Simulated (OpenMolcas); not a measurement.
# Multiconfigurational calculation for La⁺

La⁺. Computed at this level: state-averaged SS-CASPT2, IPEA shift 0.25, imaginary shift 0.1 hartree, closed shells 5s 5p correlated, active space 2 electrons in the shell 5d, basis ANO-R1, X2C scalar Hamiltonian, spin-orbit coupling by RASSI with atomic mean-field integrals (OpenMolcas).

**Input file**
```
&GATEWAY
Coord
1

La 0.0 0.0 0.0
Basis=ANO-R1
Group=XYZ
NoMove
AngMom=0.0 0.0 0.0
AMFI
&SEWARD
&RASSCF
FileOrb=start.orb
Symmetry=1
Spin=3
nActEl=2 0 0
Inactive=15 12
Ras2=5 0
CIRoot=10 10 1
SDav=10
CIMx=300
Iter=120 100
PrWF=0.3
OrbListing=Nothing
MaxOrb=0
Atom
>>> COPY $Project.JobIph JOB001
&RASSCF
FileOrb=start.orb
Symmetry=1
Spin=1
nActEl=2 0 0
Inactive=15 12
Ras2=5 0
CIRoot=15 15 1
SDav=15
CIMx=300
Iter=120 100
PrWF=0.3
OrbListing=Nothing
MaxOrb=0
Atom
>>> COPY $Project.JobIph JOB002
&RASSI
NrOfJobIphs=2 10 15
1 2 3 4 5 6 7 8 9 10
1 2 3 4 5 6 7 8 9 10 11 12 13 14 15
IphNames
JOB001
JOB002
EJob
SpinOrbit
DIPRint=1.0
SOCoupling=1000.0
Subsets=2
MEES
Property=10
'ANGMOM' 1 'ANGMOM' 2 'ANGMOM' 3 'MLTPL  1' 1 'MLTPL  1' 2 'MLTPL  1' 3
'AMFI' 1 'AMFI' 2 'AMFI' 3 'MLTPL  2' 6
SOProperty=3
'ANGMOM' 1 'ANGMOM' 2 'ANGMOM' 3
>>> COPY JOB001 $Project.JobIph
&CASPT2
Multistate=10 1 2 3 4 5 6 7 8 9 10
Frozen=14 9
IPEA=0.25
Imaginary=0.1
MaxIter=60
WThr=0.0 0.3 0.05
PrWF=0.5
NoMix
>>> COPY JOB002 $Project.JobIph
&CASPT2
Multistate=15 1 2 3 4 5 6 7 8 9 10 11 12 13 14 15
Frozen=14 9
IPEA=0.25
Imaginary=0.1
MaxIter=60
WThr=0.0 0.3 0.05
PrWF=0.5
NoMix
```

The file start.orb holds starting orbitals from an earlier step. A driver script formed the levels outside the program, from RASSI's spin-orbit matrix and the CASPT2 energies (for multi-state variants, the effective Hamiltonian), averaged over the components of each term or state. The log and the time are those of the CASPT2 step.

Launched with:
```bash
OMP_NUM_THREADS=1 MOLCAS_MEM=2252 MOLCAS_PROJECT=a pymolcas a.inp > a.log  # once for each step of the input, in one work folder
```

**The program's output (extracts)**
```
--- CASPT2 ---
Orbital specifications:
      -----------------------

      Symmetry species                           1   2
                                                ag  au
      Frozen orbitals                           14   9
      Inactive orbitals                          1   3
      Active orbitals                            5   0
      Secondary orbitals                         7  10
      Deleted orbitals                           0   0
      Number of basis functions                 27  22
Type of calculation                        MS-CASPT2
      Fock operator                              state-specific
      IPEA shift                                 0.25
      Real shift                                 0.00
      Imaginary shift                            0.10
      The input orbitals will be transformed to quasi-canonical
Reference energy:       -8489.1365591235
      E2 (Non-variational):      -0.1610157953
      Shift correction:          -0.0002570935
      E2 (Variational):          -0.1612728888
      Total energy:           -8489.2978320122
      Residual norm:              0.0000004734
      Reference weight:           0.94234
      Contributions to the CASPT2 correlation energy
      Active & Virtual Only:         -0.0032022925
      One Inactive Excited:          -0.0496520524
      Two Inactive Excited:          -0.1081614503
Reference energy:       -8489.1365591234
      E2 (Non-variational):      -0.1613632317
      Shift correction:          -0.0002607222
      E2 (Variational):          -0.1616239539
      Total energy:           -8489.2981830774
      Residual norm:              0.0000006083
      Reference weight:           0.94199
      Contributions to the CASPT2 correlation energy
      Active & Virtual Only:         -0.0033148956
      One Inactive Excited:          -0.0498080546
      Two Inactive Excited:          -0.1082402816
::    CASPT2 Root  1     Total energy:  -8489.29783201
::    CASPT2 Root  2     Total energy:  -8489.29818308
::    CASPT2 Root  3     Total energy:  -8489.29766955
::    CASPT2 Root  4     Total energy:  -8489.29769354
::    CASPT2 Root  5     Total energy:  -8489.29810889
::    CASPT2 Root  6     Total energy:  -8489.29811538
::    CASPT2 Root  7     Total energy:  -8489.29815310
::    CASPT2 Root  8     Total energy:  -8489.27334172
::    CASPT2 Root  9     Total energy:  -8489.27334171
::    CASPT2 Root 10     Total energy:  -8489.27334173
::    MS-CASPT2 Root  1     Total energy:  -8489.29878223
::    MS-CASPT2 Root  2     Total energy:  -8489.29850406
::    MS-CASPT2 Root  3     Total energy:  -8489.29811742
::    MS-CASPT2 Root  4     Total energy:  -8489.29789224
::    MS-CASPT2 Root  5     Total energy:  -8489.29776099
::    MS-CASPT2 Root  6     Total energy:  -8489.29762706
::    MS-CASPT2 Root  7     Total energy:  -8489.29711517
::    MS-CASPT2 Root  8     Total energy:  -8489.27334026
::    MS-CASPT2 Root  9     Total energy:  -8489.27333577
::    MS-CASPT2 Root 10     Total energy:  -8489.27330551
--- CASPT2 ---
Orbital specifications:
      -----------------------

      Symmetry species                           1   2
                                                ag  au
      Frozen orbitals                           14   9
      Inactive orbitals                          1   3
      Active orbitals                            5   0
      Secondary orbitals                         7  10
      Deleted orbitals                           0   0
      Number of basis functions                 27  22
Type of calculation                        MS-CASPT2
      Fock operator                              state-specific
      IPEA shift                                 0.25
      Real shift                                 0.00
      Imaginary shift                            0.10
      The input orbitals will be transformed to quasi-canonical
Reference energy:       -8489.1106330281
      E2 (Non-variational):      -0.1702616992
      Shift correction:          -0.0021388824
      E2 (Variational):          -0.1724005816
      Total energy:           -8489.2830336097
      Residual norm:              0.0000009152
      Reference weight:           0.93056
      Contributions to the CASPT2 correlation energy
      Active & Virtual Only:         -0.0113605645
      One Inactive Excited:          -0.0486653222
      Two Inactive Excited:          -0.1102358125
Reference energy:       -8489.1106330281
      E2 (Non-variational):      -0.1702313904
      Shift correction:          -0.0021380674
      E2 (Variational):          -0.1723694578
      Total energy:           -8489.2830024859
      Residual norm:              0.0000008917
      Reference weight:           0.93060
      Contributions to the CASPT2 correlation energy
      Active & Virtual Only:         -0.0113602945
      One Inactive Excited:          -0.0486171201
      Two Inactive Excited:          -0.1102539758
::    CASPT2 Root  1     Total energy:  -8489.28303361
::    CASPT2 Root  2     Total energy:  -8489.28300249
::    CASPT2 Root  3     Total energy:  -8489.28299341
::    CASPT2 Root  4     Total energy:  -8489.28297096
::    CASPT2 Root  5     Total energy:  -8489.28303824
::    CASPT2 Root  6     Total energy:  -8489.26371242
::    CASPT2 Root  7     Total energy:  -8489.26420199
::    CASPT2 Root  8     Total energy:  -8489.26396225
::    CASPT2 Root  9     Total energy:  -8489.26349558
::    CASPT2 Root 10     Total energy:  -8489.26417604
::    CASPT2 Root 11     Total energy:  -8489.26393898
::    CASPT2 Root 12     Total energy:  -8489.26341347
::    CASPT2 Root 13     Total energy:  -8489.26347225
::    CASPT2 Root 14     Total energy:  -8489.26400167
::    CASPT2 Root 15     Total energy:  -8489.22894747
::    MS-CASPT2 Root  1     Total energy:  -8489.28307425
::    MS-CASPT2 Root  2     Total energy:  -8489.28305616
::    MS-CASPT2 Root  3     Total energy:  -8489.28301694
::    MS-CASPT2 Root  4     Total energy:  -8489.28301295
::    MS-CASPT2 Root  5     Total energy:  -8489.28298141
::    MS-CASPT2 Root  6     Total energy:  -8489.26483211
::    MS-CASPT2 Root  7     Total energy:  -8489.26443484
::    MS-CASPT2 Root  8     Total energy:  -8489.26425189
::    MS-CASPT2 Root  9     Total energy:  -8489.26410481
::    MS-CASPT2 Root 10     Total energy:  -8489.26376135
::    MS-CASPT2 Root 11     Total energy:  -8489.26355864
::    MS-CASPT2 Root 12     Total energy:  -8489.26327858
::    MS-CASPT2 Root 13     Total energy:  -8489.26312295
::    MS-CASPT2 Root 14     Total energy:  -8489.26293730
::    MS-CASPT2 Root 15     Total energy:  -8489.22893665
```

**Spin-orbit levels, grouped by J and assigned**

| Configuration | Level | E (cm⁻¹) | LS purity (%) | Landé g |
| --- | --- | --- | --- | --- |
| 5d² | ³F₂ | 0 | 97 | 0.677 |
| 5d² | ³F₃ | 929 | 100 | 1.084 |
| 5d² | ³F₄ | 1,935 | 99 | 1.249 |
| 5d² | ¹D₂ | 4,396 | 89 | 1.030 |
| 5d² | ³P₀ | 5,919 | 99 | – |
| 5d² | ³P₁ | 6,333 | 100 | 1.501 |
| 5d² | ³P₂ | 7,077 | 92 | 1.460 |
| 5d² | ¹G₄ | 8,724 | 99 | 1.001 |
| 5d² | ¹S₀ | 16,490 | 99 | – |

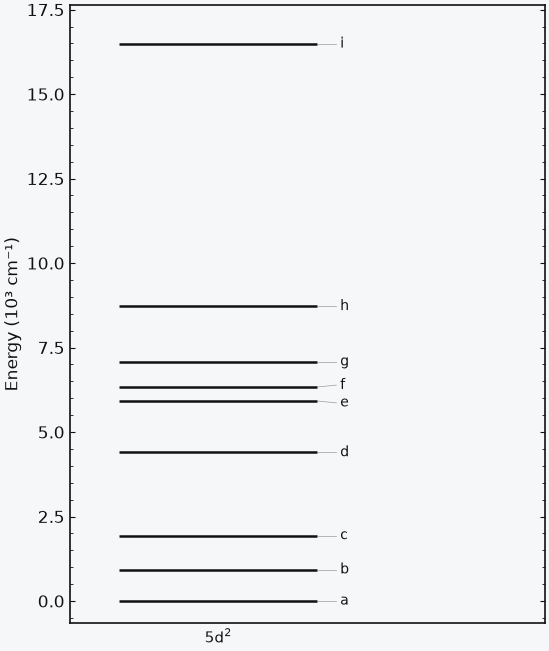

Figure 1. The lowest computed levels of La⁺, 9 of them lettered. a: 5d² ³F₂ at 0; b: 5d² ³F₃ at 929 cm⁻¹; c: 5d² ³F₄ at 1,930 cm⁻¹; d: 5d² ¹D₂ at 4,400 cm⁻¹; e: 5d² ³P₀ at 5,920 cm⁻¹; f: 5d² ³P₁ at 6,330 cm⁻¹; g: 5d² ³P₂ at 7,080 cm⁻¹; h: 5d² ¹G₄ at 8,720 cm⁻¹; i: 5d² ¹S₀ at 16,500 cm⁻¹.

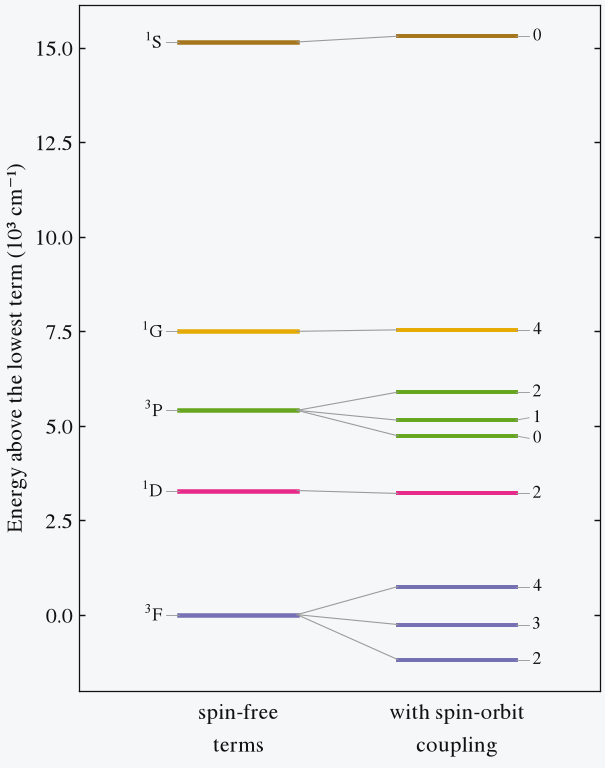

Figure 2. Terms of La⁺ without and with spin-orbit coupling; numbers at the right are J. ³F (at 0) splits over 1,930 cm⁻¹ into J = 2, 3, 4 from the bottom up (normal); ¹D (at 3,280 cm⁻¹) gives the one level J = 2; ³P (at 5,400 cm⁻¹) splits over 1,160 cm⁻¹ into J = 0, 1, 2 from the bottom up (normal); ¹G (at 7,490 cm⁻¹) gives the one level J = 4; ¹S (at 15,100 cm⁻¹) gives the one level J = 0. The ground level lies 1,190 cm⁻¹ below the lowest term.

**Results in brief**

- outcome: converged
- lowest level: 5d² ³F₂
- first excited level: 5d² ³F₃, 929 cm⁻¹ (measured: 1,016)
- energy of the lowest spin-free term: −8489.29797 hartree
- energy of the lowest spin-orbit level: −8489.30339 hartree
- CASPT2 correlation energy: −0.1614 hartree
- largest spread among components of a term: 173.1 cm⁻¹
- lowest reference weight: 0.909
- hardware: 1 thread of Intel Xeon (Sapphire Rapids), 64 GiB of memory available, shared host
- wall time: 2 s

**Remarks**

The components of ¹G, which symmetry makes degenerate, are split by 173 cm⁻¹ in CASPT2, and those of 1 more by over 50 cm⁻¹. This is an artefact; the levels of such states rest on averages and are uncertain by about as much. The run is of multi-state type; this report uses its single-state energies. Limits: only configurations of the active space are included.
